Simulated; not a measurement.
# Bands by layer and vacuum level of the (111) face of rock-salt LaSe (12-atom slab), part 2 of 5

Aim: the bands that angle-resolved photoemission would see on the (111) face of rock-salt LaSe (12-atom slab), and the vacuum level.

DFT, PBEsol+U, plane-wave PAW, default files, scalar-relativistic.

So far. Step 2 (The crystal that the slab is cut from): The run ends at a pressure of 0.12 GPa.

## (3) Relaxing the atoms

System of this step: LaSe. The cell holds 12 atoms: 6 La and 6 Se. Its edges and angles: a = 4.285 Å, b = 4.285 Å, c = 33.243 Å, α = 90.0°, β = 90.0°, γ = 60.0°. It derives from LaSe. How the cell was made: stoichiometric; faces unlike. Regions: L1, 1 atom (1 La); L2, 1 atom (1 Se); L3, 1 atom (1 La); mid, 2 atoms (1 Se and 1 La); rest, 7 atoms (4 Se and 3 La). Vacuum lies along c.

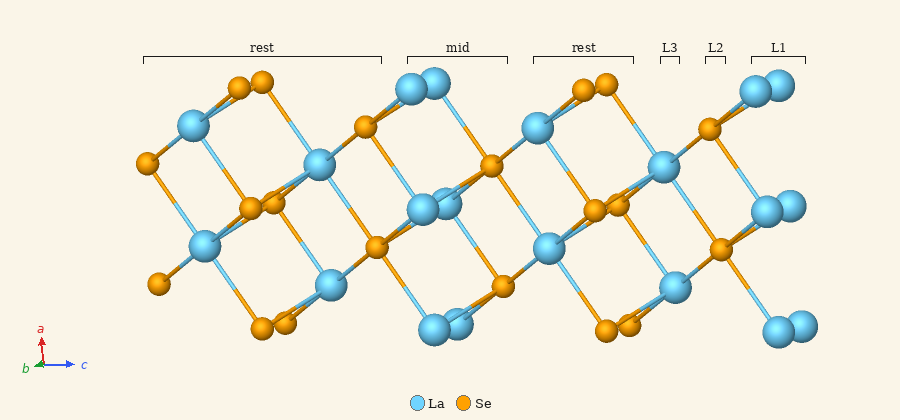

The cell of this step (lanthanum blue, selenium orange). Bonds to atoms that aren't drawn are left out. 2×1×1 cells are drawn. Some periodic images of atoms are drawn too.

The cut or typed positions aren't at rest, and spectra shift with geometry, so the relaxation comes first. 5 atoms are held to stand for the bulk. A dipole correction cancels the field between unlike faces.

The input, input.yaml:

```yaml
crystal:
  lattice:
    - [4.285067094, 0.0, 0.0]
    - [2.142533547, 3.7109769603, 0.0]
    - [0.0, 0.0, 33.2430844721]
  atoms:
    - { symbol: La, position: [0.0, 0.0, 0.789429889] }
    - { symbol: Se, position: [0.666666667, 0.666666667, 0.736806273] }
    - { symbol: La, position: [0.333333333, 0.333333333, 0.684182656] }
    - { symbol: Se, position: [0.0, 0.0, 0.63155904] }
    - { symbol: La, position: [0.666666667, 0.666666667, 0.578935424] }
    - { symbol: Se, position: [0.333333333, 0.333333333, 0.526311808] }
    - { symbol: La, position: [0.0, 0.0, 0.473688192] }
    - { symbol: Se, position: [0.666666667, 0.666666667, 0.421064576] }
    - { symbol: La, position: [0.333333333, 0.333333333, 0.36844096] }
    - { symbol: Se, position: [0.0, 0.0, 0.315817344] }
    - { symbol: La, position: [0.666666667, 0.666666667, 0.263193727] }
    - { symbol: Se, position: [0.333333333, 0.333333333, 0.210570111] }
kpoints:
  mp_grid: { grid: [6, 6, 1] }
scf:
  occupations: { method: fermi_dirac, width: 0.02 }
  n_extra_bands: 11
hamiltonian:
  xc: pbesol
  pseudopotentials: { kind: paw }
  hubbard:
    projectors: ortho-atomic
    sites: [{ species: La, l: f, u_eff: 6 }]
output:
  forces: true
  write_potential: true
  volumetric_format: []
efield:
  axis: 3
  dipole_correction: true
relax:
  f_tol: 0.03
  max_steps: 45
  constraints: [{ sites: [7, 8, 9, 10, 11] }]
```

Command:

```sh
$ dft run input.yaml --threads 4 --pin off --max-ram 14336MiB --backend cpu --events-out ev --progress --plain --runs-dir out
```

Numbers of over 12 decimals in the logs are rounded to 6 here.

The log of the run:

```text
[...]
Crystal: 12 atoms, lattice volume = 528.624 Å³
Basis set: ecut = 420 eV, 10293 PW (Γ), exchange–correlation on 60×60×450 points (8 copies of the dense FFT grid, shifted against one another)
Bands: 92, of which v1, the nominal top of the filled ones, is band 81 counted from 1 (80 counted from 0)
Symmetry: 6 space group operations
[...]
k-points: 7 of 36 (time reversal used)
[...]
SCF iter   1: F=—  HF=-69534.317035 eV  |F-HF|=—  |Δ(HF+E_count)|=         —  Δρ=2.30e-2  dr2=3.64e1  ethr=3.10e-3  p=0.000 e·Å  D=2.85e-7 V/Å  ΔV_dip=-0.00 eV  dr2_dipole=4.57e1  V_vac-E_F(+/−)=5.85/5.85 eV  ⟨swp⟩=9.0  Hψ=2903  notcnv=0  defer=1
efield: sawtooth ramp at fractional position 0.9500 (placed from the atoms, in the widest stretch of the axis that holds none; the zero of the levels goes with the place), width 0.1000; the density the first Hamiltonian is built on has a dipole p = 0.000 e·Å; the dipole correction subtracts the counter field D = 2.85e-7 V/Å, which shifts the + side's vacuum level by -0.00 eV against the − side's; the planar-averaged density in the ramp window peaks in size at 2.9e-4 e/Å³
[...]
SCF iter   2: F=—  HF=-69539.981940 eV  |F-HF|=—  |Δ(HF+E_count)|=    5.66e0  Δρ=5.30e-2  dr2=6.97e2  ethr=3.10e-3  p=0.695 e·Å  D=2.38e-1 V/Å  ΔV_dip=-7.91 eV  dr2_dipole=1.19e3  V_vac-E_F(+/−)=-0.19/7.72 eV  ⟨swp⟩=9.4  Hψ=1821  notcnv=0  defer=25  recentre
[...]
SCF iter  13: F=-69531.604770 eV  HF=-69531.604781 eV  |F-HF|=1.05e-5  |Δ(HF+E_count)|=   1.39e-6  Δρ=4.57e-5  dr2=2.18e-5  ethr=1.39e-8  p=0.251 e·Å  D=8.59e-2 V/Å  ΔV_dip=-2.85 eV  dr2_dipole=1.51e-6  V_vac-E_F(+/−)=3.30/6.16 eV  ⟨swp⟩=12.7  Hψ=6231  notcnv=0
WARN: efield: at this solve's end the planar-averaged density reaches 2.77e-4 e/Å³ inside the ramp window [0.9199, 0.0801] (bound 1e-5 e/Å³); the window's nearer edge stands 4.34 Å from this solve's nearest atom along the axis. Its work functions, free energy, forces, stress, dipole, levels and responses can be off, and this figure does not tell by how much. The cell may have no vacuum along `efield.axis`. A short vacuum, a low `basis.ecutwfc` or `basis.ecutrho_ratio` and negative occupations (`scf.occupations.method`) can put density there. See the manual's quickstart, § The vacuum guard
SCF 1 converged in 13 iterations: F = -69531.604770 eV  dr2 = 2.18e-5
  Residual-converged pass: ⟨swp⟩=1.0  Hψ=672  notcnv=0  max |occ|·‖R‖ = 6.9e-9 eV (tolerance 1.0e-8 eV)  dr2=2.18e-5  dr2_onsite=1.38e-6  max |Δocc| = 4.4e-10
[...]
relax step   1: F+E_penalty+E_count = -69531.60477024 eV  Δ(F+E_penalty+E_count) = +0.000e0 eV  max|allowed force component| = 3.806e-1 eV/Å  Δτ_max = 0.0000 Å  (13 SCF iters, dr2 threshold 2.25e-5 eV, accepted)
[...]
iter 1 solved again at ethr=5.28e-4 eV; its pass at ethr=3.10e-3 eV (dr2=8.56e-1 eV) is discarded
SCF iter   1: F=—  HF=-69531.657970 eV  |F-HF|=—  |Δ(HF+E_count)|=         —  Δρ=3.59e-3  dr2=8.86e-1  ethr=5.28e-4  p=0.251 e·Å  D=8.59e-2 V/Å  ΔV_dip=-2.85 eV  dr2_dipole=4.31e-1  V_vac-E_F(+/−)=3.33/6.19 eV  ⟨swp⟩=1.7  Hψ=2427  notcnv=0  defer=18
efield: sawtooth ramp at fractional position 0.9500 (handed on by an earlier solve), width 0.1000; the density the first Hamiltonian is built on has a dipole p = 0.251 e·Å; the dipole correction subtracts the counter field D = 8.59e-2 V/Å, which shifts the + side's vacuum level by -2.85 eV against the − side's; the planar-averaged density in the ramp window peaks in size at 2.4e-4 e/Å³
[...]
SCF iter   2: F=—  HF=-69531.621132 eV  |F-HF|=—  |Δ(HF+E_count)|=   3.68e-2  Δρ=1.60e-3  dr2=1.99e-1  ethr=5.28e-4  p=0.247 e·Å  D=8.46e-2 V/Å  ΔV_dip=-2.81 eV  dr2_dipole=1.06e-1  V_vac-E_F(+/−)=3.33/6.15 eV  ⟨swp⟩=3.9  Hψ=827  notcnv=0  defer=18
[...]
SCF iter   9: F=-69531.605887 eV  HF=-69531.605896 eV  |F-HF|=8.83e-6  |Δ(HF+E_count)|=   6.36e-7  Δρ=1.39e-5  dr2=5.93e-6  ethr=5.59e-9  p=0.249 e·Å  D=8.54e-2 V/Å  ΔV_dip=-2.84 eV  dr2_dipole=4.22e-6  V_vac-E_F(+/−)=3.30/6.14 eV  ⟨swp⟩=11.6  Hψ=6203  notcnv=0
[...]
SCF 2 converged in 9 iterations: F = -69531.605887 eV  dr2 = 5.93e-6
relax step   2: F+E_penalty+E_count = -69531.60588718 eV  Δ(F+E_penalty+E_count) = -1.117e-3 eV  max|allowed force component| = 5.738e-1 eV/Å  Δτ_max = 0.1752 Å  (9 SCF iters, dr2 threshold 9.06e-6 eV, accepted)
SCF iter   1: F=—  HF=-69531.650882 eV  |F-HF|=—  |Δ(HF+E_count)|=         —  Δρ=1.80e-3  dr2=1.40e-1  ethr=1.37e-3  p=0.249 e·Å  D=8.54e-2 V/Å  ΔV_dip=-2.84 eV  dr2_dipole=5.23e-2  V_vac-E_F(+/−)=3.30/6.14 eV  ⟨swp⟩=4.6  Hψ=1137  notcnv=0  defer=19
[...]
SCF iter   8: F=-69531.638614 eV  HF=-69531.638616 eV  |F-HF|=2.01e-6  |Δ(HF+E_count)|=   1.17e-7  Δρ=8.66e-6  dr2=1.81e-6  ethr=1.27e-8  p=0.250 e·Å  D=8.56e-2 V/Å  ΔV_dip=-2.85 eV  dr2_dipole=5.97e-7  V_vac-E_F(+/−)=3.30/6.15 eV  ⟨swp⟩=13.0  Hψ=6697  notcnv=0
[...]
SCF 3 converged in 8 iterations: F = -69531.638614 eV  dr2 = 1.81e-6
relax step   3: F+E_penalty+E_count = -69531.63861379 eV  Δ(F+E_penalty+E_count) = -3.273e-2 eV  max|allowed force component| = 8.028e-2 eV/Å  Δτ_max = 0.0816 Å  (8 SCF iters, dr2 threshold 2.06e-5 eV, accepted)
[...]
relax step   4: F+E_penalty+E_count = -69531.63944453 eV  Δ(F+E_penalty+E_count) = -8.307e-4 eV  max|allowed force component| = 3.613e-2 eV/Å  Δτ_max = 0.0200 Å  (9 SCF iters, accepted)
SCF iter   1: F=—  HF=-69531.640163 eV  |F-HF|=—  |Δ(HF+E_count)|=         —  Δρ=1.53e-4  dr2=4.55e-4  ethr=5.56e-6  p=0.250 e·Å  D=8.56e-2 V/Å  ΔV_dip=-2.84 eV  dr2_dipole=2.53e-4  V_vac-E_F(+/−)=3.30/6.15 eV  ⟨swp⟩=2.9  Hψ=1028  notcnv=0  defer=20
[...]
SCF iter   8: F=-69531.639570 eV  HF=-69531.639570 eV  |F-HF|=8.34e-9  |Δ(HF+E_count)|=   8.89e-9  Δρ=7.90e-7  dr2=8.71e-9  ethr=6.17e-11  p=0.250 e·Å  D=8.56e-2 V/Å  ΔV_dip=-2.85 eV  dr2_dipole=4.27e-9  V_vac-E_F(+/−)=3.30/6.15 eV  ⟨swp⟩=10.6  Hψ=4843  notcnv=0
[...]
SCF 5 converged in 8 iterations: F = -69531.639570 eV  dr2 = 8.71e-9
relax step   5: F+E_penalty+E_count = -69531.63957048 eV  Δ(F+E_penalty+E_count) = -1.260e-4 eV  max|allowed force component| = 1.871e-3 eV/Å  Δτ_max = 0.0075 Å  (8 SCF iters, accepted)
NSCF: frozen V_eff on 7 k-points
the band table was solved once a step of the walk had ended and its energy, with any forces and stress, was formed, with the checks that follow a solve (2909 applications of the Hamiltonian). They found nothing against the state; the energy, forces and stress were not computed again (output.eigenvalues in the input reference)
WARN: The output density's exchange-correlation potential varies sharply where the density is thin. Do not read a vacuum level from v_tot or v_xc, or from such a field of the output density. On a cell that repeats whose density bears no net charge and no dipole along the vacuum's axis use v_es (v_loc + v_h of the components); under efield.dipole_correction with no amplitude use v_es + v_field, which holds any externa [...]
SCF converged after 8 iterations
Free energy (F): -69531.639570 eV
[...]
Internal energy: -69531.629841 eV  (E = F + TS)
E sigma→0 (E₀):  -69531.634706 eV
Entropy (-TS):   -0.009730 eV (-0.811 meV/atom)
Fermi energy:    5.898470 eV
Dipole field:    D = 0.085647 V/Å  (p = 0.250207 e·Å, saw-weighted, corrected)
Work function:   Φ+ = 3.2973 eV (in doubt: plateau slope 3.1e-2 eV/Å)   Φ− = 6.1498 eV
Levels:          The Fermi level and band energies are counted from a zero that moves with the ramp; work functions are not
Vacuum region:   at the solve's end the planar-averaged density reaches 2.58e-4 e/Å³ inside the ramp window [0.9199, 0.0801] (bound 1e-5 e/Å³)
[...]
--- Forces (eV/Å), atoms counted from 1 ---
  atom   1  La     0.00000000     0.00000000     0.00172797
  atom   2  Se    -0.00000000    -0.00000000    -0.00136766
  atom   3  La     0.00000000     0.00000000    -0.00131980
  atom   4  Se     0.00000000     0.00000000    -0.00014240
  atom   5  La    -0.00000000    -0.00000000     0.00187133
  atom   6  Se     0.00000000     0.00000000     0.00127575
  atom   7  La    -0.00000000    -0.00000000    -0.00169405
  atom   8  Se    -0.00000000    -0.00000000    -0.05744736
  atom   9  La     0.00000000     0.00000000     0.42273193
  atom  10  Se     0.00000000    -0.00000000     0.39943856
  atom  11  La    -0.00000000    -0.00000000    -2.28259289
  atom  12  Se     0.00000000     0.00000000     1.51729938
  max |Σ_I F_I| component: 2.19e-4 eV/Å
--- Band table (eV; the first three rows and the last of 7) ---
  k-point 0: bands = [... 77 lower, 5.0476, 5.2104, 5.7476, 5.7905, 5.7905, 5.9305, 6.1110, 6.1110, ... 7 higher]
  k-point 1: bands = [... 77 lower, 4.9868, 5.0862, 5.3547, 5.5142, 5.9827, 6.1873, 6.2112, 6.3211, ... 7 higher]
  k-point 2: bands = [... 77 lower, 4.5613, 4.9159, 4.9659, 5.5765, 5.8233, 6.4097, 6.7766, 7.0780, ... 7 higher]
  k-point 6: bands = [... 77 lower, 4.6904, 5.8041, 5.9559, 6.2499, 6.3692, 6.3791, 6.6657, 6.9651, ... 7 higher]
Occupation matrices written to <dir>
--- Relaxed structure (5 steps of the walk, 5 accepted, 0 SCFs on fresh bases) ---
  F+E_penalty+E_count = -69531.63957048 eV   max|allowed force component| = 1.871e-3 eV/Å
  atoms:
    - { symbol: La, position: [-2.285223437654189e-18, 0, 0.787838] }
    - { symbol: Se, position: [0.666667, 0.666667, 0.738188] }
    - { symbol: La, position: [0.333333, 0.333333, 0.686705] }
    - { symbol: Se, position: [9.896052621381321e-19, 0, 0.632248] }
    - { symbol: La, position: [0.666667, 0.666667, 0.578044] }
    - { symbol: Se, position: [0.333333, 0.333333, 0.526332] }
    - { symbol: La, position: [-1.3027952415064606e-19, 0, 0.473597] }
    - { symbol: Se, position: [0.666667, 0.666667, 0.421065] }
    - { symbol: La, position: [0.333333, 0.333333, 0.368441] }
    - { symbol: Se, position: [0.0, 0.0, 0.315817] }
    - { symbol: La, position: [0.666667, 0.666667, 0.263194] }
    - { symbol: Se, position: [0.333333, 0.333333, 0.210570] }
```

Elapsed: 87 s, on 4 threads of Arm Neoverse V1, shared host; peak memory 1.6 GiB; 5.6 min of CPU time.

The steps of the relaxation:

| step | energy less that of the first step (eV) | largest force component (eV/Å) |
| --- | --- | --- |
| 1 | 0.0000 | 0.3806 |
| 2 | -0.0011 | 0.5738 |
| 3 | -0.0338 | 0.0803 |
| 4 | -0.0347 | 0.0361 |
| 5 | -0.0348 | 0.0019 |

Forces are held to the 6 operations that the run works with; a distortion that breaks them can't arise in this run.

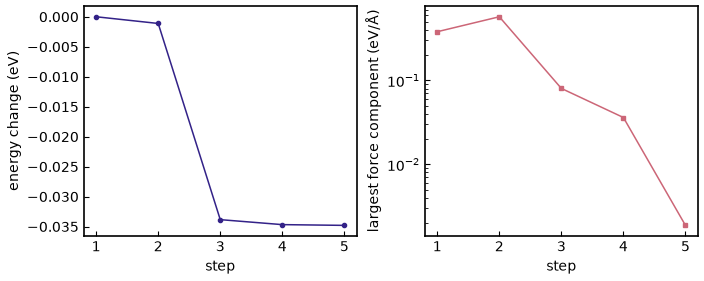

Energy and largest force along the relaxation.

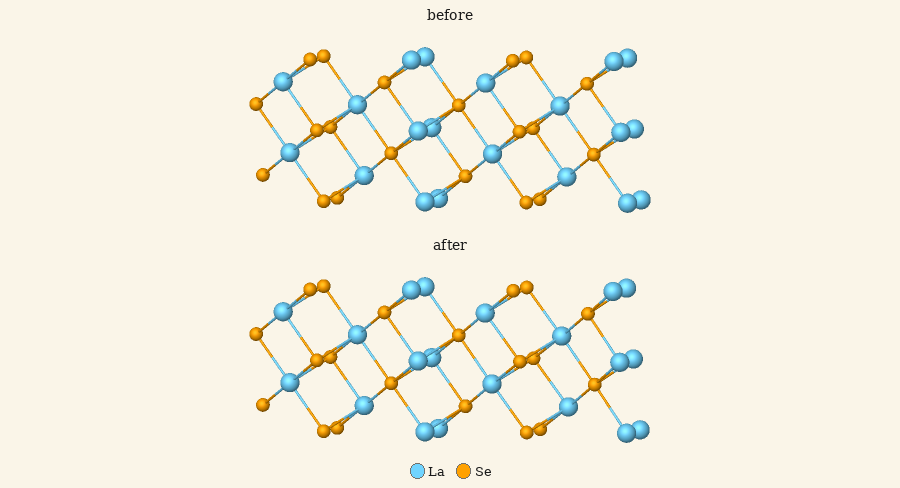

Before and after, at one scale. Bonds to atoms that aren't drawn are left out.

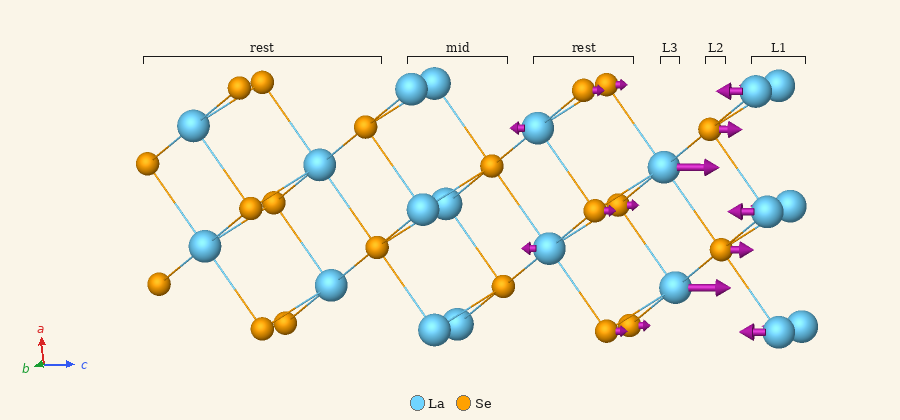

Displacements in the relaxation, exaggerated; the longest in the cell stands for 0.08 Å. Bonds to atoms that aren't drawn are left out. 2×1×1 cells are drawn. Some periodic images of atoms are drawn too.

The atoms that moved most (Å):

| atom | dx | dy | dz | length |
| --- | --- | --- | --- | --- |
| La3 | 0.000 | 0.000 | 0.084 | 0.084 |
| La1 | 0.000 | 0.000 | -0.053 | 0.053 |
| Se2 | 0.000 | 0.000 | 0.046 | 0.046 |
| La5 | 0.000 | 0.000 | -0.030 | 0.030 |
| Se4 | 0.000 | 0.000 | 0.023 | 0.023 |

Numbers from this step:

- free energy: -69531.6396 eV
- energy at zero smearing: -69531.6347 eV
- smearing term TS: 0.009730 eV
- Fermi energy: 5.898 eV
- symmetry operations: 6
- work function, upper face: 3.305 eV
- work function, lower face: 6.144 eV

The relaxation ends 2.9 meV an atom lower, with a largest force component of 0.0019 eV/Å on the free atoms.

## (4) Bands by layer

This is the main run. States are solved along the surface zone's path and weighed by where they lie along the normal, since photoemission sees the top layers.

The input, input.yaml:

```yaml
crystal:
  lattice:
    - [4.285067094, 0.0, 0.0]
    - [2.142533547, 3.7109769603, 0.0]
    - [0.0, 0.0, 33.2430844721]
  atoms:
    - { symbol: La, position: [0.0, 0.0, 0.7878379515] }
    - { symbol: Se, position: [0.6666666667, 0.6666666667, 0.7381882822] }
    - { symbol: La, position: [0.3333333333, 0.3333333333, 0.6867052314] }
    - { symbol: Se, position: [0.0, 0.0, 0.632248421] }
    - { symbol: La, position: [0.6666666667, 0.6666666667, 0.5780444295] }
    - { symbol: Se, position: [0.3333333333, 0.3333333333, 0.5263324148] }
    - { symbol: La, position: [0.0, 0.0, 0.4735974364] }
    - { symbol: Se, position: [0.6666666667, 0.6666666667, 0.421064576] }
    - { symbol: La, position: [0.3333333333, 0.3333333333, 0.36844096] }
    - { symbol: Se, position: [0.0, 0.0, 0.315817344] }
    - { symbol: La, position: [0.6666666667, 0.6666666667, 0.263193727] }
    - { symbol: Se, position: [0.3333333333, 0.3333333333, 0.210570111] }
kpoints:
  mp_grid: { grid: [6, 6, 1] }
scf:
  occupations: { method: fermi_dirac, width: 0.02 }
  n_extra_bands: 19
hamiltonian:
  xc: pbesol
  pseudopotentials: { kind: paw }
  hubbard:
    projectors: ortho-atomic
    sites: [{ species: La, l: f, u_eff: 6 }]
output:
  forces: true
  write_potential: true
  volumetric_format: []
  dos:
    projected: true
    de: 0.05
    e_range: [-30, 12]
    method: { smearing: { sigma: 0.12, scheme: gaussian } }
  eigenstates:
    kpoints:
      - [-0.33333333, 0.33333333, 0.0]
      - [-0.375, 0.3125, 0.0]
      - [-0.41666667, 0.29166667, 0.0]
      - [-0.45833333, 0.27083333, 0.0]
      - [0.5, 0.25, 0.0]
      - [0.45833333, 0.22916667, 0.0]
      # [... 30 more points ...]
      - [-0.375, 0.25, 0.0]
      - [-0.35416667, 0.29166667, 0.0]
    e_range: [-8.0, 6.0]
    unfold:
      supercell_matrix: [[1, 0, 0], [0, 1, 0], [0, 0, 1]]
      layers:
        axis: 3
        edges: [0.090244, 0.289506, 0.423811, 0.574597, 0.712445, 0.908163]
efield:
  axis: 3
  dipole_correction: true
```

The log of the run:

```text
[...]
Crystal: 12 atoms, lattice volume = 528.624 Å³
Basis set: ecut = 420 eV, 10293 PW (Γ), exchange–correlation on 60×60×450 points (8 copies of the dense FFT grid, shifted against one another)
Bands: 100, of which v1, the nominal top of the filled ones, is band 81 counted from 1 (80 counted from 0)
Symmetry: 6 space group operations
[...]
k-points: 7 of 36 (time reversal used)
[...]
SCF iter   1: F=—  HF=-69534.313615 eV  |F-HF|=—  |Δ(HF+E_count)|=         —  Δρ=2.29e-2  dr2=3.24e1  ethr=3.10e-3  p=-0.000 e·Å  D=-3.25e-7 V/Å  ΔV_dip=0.00 eV  dr2_dipole=4.08e1  V_vac-E_F(+/−)=5.87/5.87 eV  ⟨swp⟩=9.6  Hψ=2990  notcnv=0  defer=6
[...]
SCF iter  16: F=-69531.639565 eV  HF=-69531.639565 eV  |F-HF|=9.36e-9  |Δ(HF+E_count)|=   4.69e-9  Δρ=1.44e-6  dr2=2.25e-8  ethr=6.17e-11  p=0.250 e·Å  D=8.56e-2 V/Å  ΔV_dip=-2.85 eV  dr2_dipole=4.60e-11  V_vac-E_F(+/−)=3.30/6.15 eV  ⟨swp⟩=31.7  Hψ=7569  notcnv=0
[...]
SCF 1 converged in 16 iterations: F = -69531.639565 eV  dr2 = 2.25e-8
[...]
efield: sawtooth ramp at fractional position 0.9492 (kept from the solve that this one continues, or follows in the run), width 0.1000; the density the first Hamiltonian is built on has a dipole p = 0.250 e·Å; the dipole correction subtracts the counter field D = 8.56e-2 V/Å, which shifts the + side's vacuum level by -2.85 eV against the − side's; the planar-averaged density in the ramp window peaks in size at 2.6e-4 e/Å³
[...]
SCF converged after 16 iterations
Free energy (F): -69531.639565 eV
[...]
Internal energy: -69531.629836 eV  (E = F + TS)
E sigma→0 (E₀):  -69531.634700 eV
Entropy (-TS):   -0.009729 eV (-0.811 meV/atom)
Fermi energy:    5.896224 eV
Dipole field:    D = 0.085614 V/Å  (p = 0.250111 e·Å, saw-weighted, corrected)
Work function:   Φ+ = 3.2980 eV (in doubt: plateau slope 3.1e-2 eV/Å)   Φ− = 6.1493 eV
[...]
--- Forces (eV/Å), atoms counted from 1 ---
  atom   1  La     0.00000000     0.00000000     0.00172062
  atom   2  Se    -0.00000000    -0.00000000    -0.00136772
  atom   3  La     0.00000000     0.00000000    -0.00128678
  atom   4  Se    -0.00000000     0.00000000    -0.00015002
  atom   5  La    -0.00000000    -0.00000000     0.00185875
  atom   6  Se     0.00000000     0.00000000     0.00125208
  atom   7  La    -0.00000000    -0.00000000    -0.00170433
  atom   8  Se    -0.00000000     0.00000000    -0.05744311
  atom   9  La     0.00000000     0.00000000     0.42274738
  atom  10  Se     0.00000000    -0.00000000     0.39947426
  atom  11  La    -0.00000000    -0.00000000    -2.28263482
  atom  12  Se     0.00000000     0.00000000     1.51728894
  max |Σ_I F_I| component: 2.45e-4 eV/Å
--- Band table (eV; the first three rows and the last of 7) ---
  k-point 0: bands = [... 77 lower, 5.0454, 5.2082, 5.7454, 5.7883, 5.7883, 5.9282, 6.1087, 6.1087, ... 15 higher]
  k-point 1: bands = [... 77 lower, 4.9846, 5.0839, 5.3524, 5.5119, 5.9805, 6.1851, 6.2090, 6.3188, ... 15 higher]
  k-point 2: bands = [... 77 lower, 4.5591, 4.9137, 4.9637, 5.5743, 5.8210, 6.4075, 6.7743, 7.0757, ... 15 higher]
  k-point 6: bands = [... 77 lower, 4.6881, 5.8018, 5.9536, 6.2477, 6.3669, 6.3769, 6.6634, 6.9628, ... 15 higher]
Occupation matrices written to <dir>
```

It took 2.3 min on 4 threads; peak memory 3.5 GiB; 9.1 min of CPU time.

Numbers from this step:

```yaml
smearing_term_ts: 0.009729 eV
fermi_energy: 5.896 eV
zero_of_energy: Fermi level
share_of_occupied_states_in_no_projected_shell: 0.0035 of the occupied states in the window
dos_at_the_fermi_level: 7.318 states/eV/cell
work_function_upper_face: 3.306 eV
work_function_lower_face: 6.148 eV
```

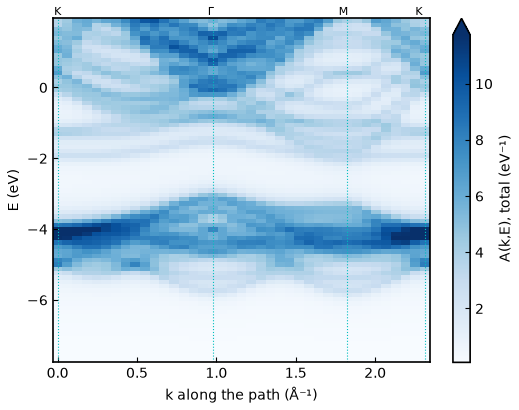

A(k,E), total over k along the path and E. Zero: Fermi level.

(Continued in part 3 of 5.)

[Logs are printed without paths, hosts, clocks, repeated set-up lines and the standing remarks that a program may print on its own settings, such as how far it seeks lower states.]

[Hosts, paths, dates, database ids (printed as entryN), source tags and the programs' standing remarks are cut or masked in the printed files.]

[Maps of the electrostatic potential energy from the program leave out the sawtooth potential of an applied field or a dipole correction, so their vacuum need not be flat; work functions include it.]
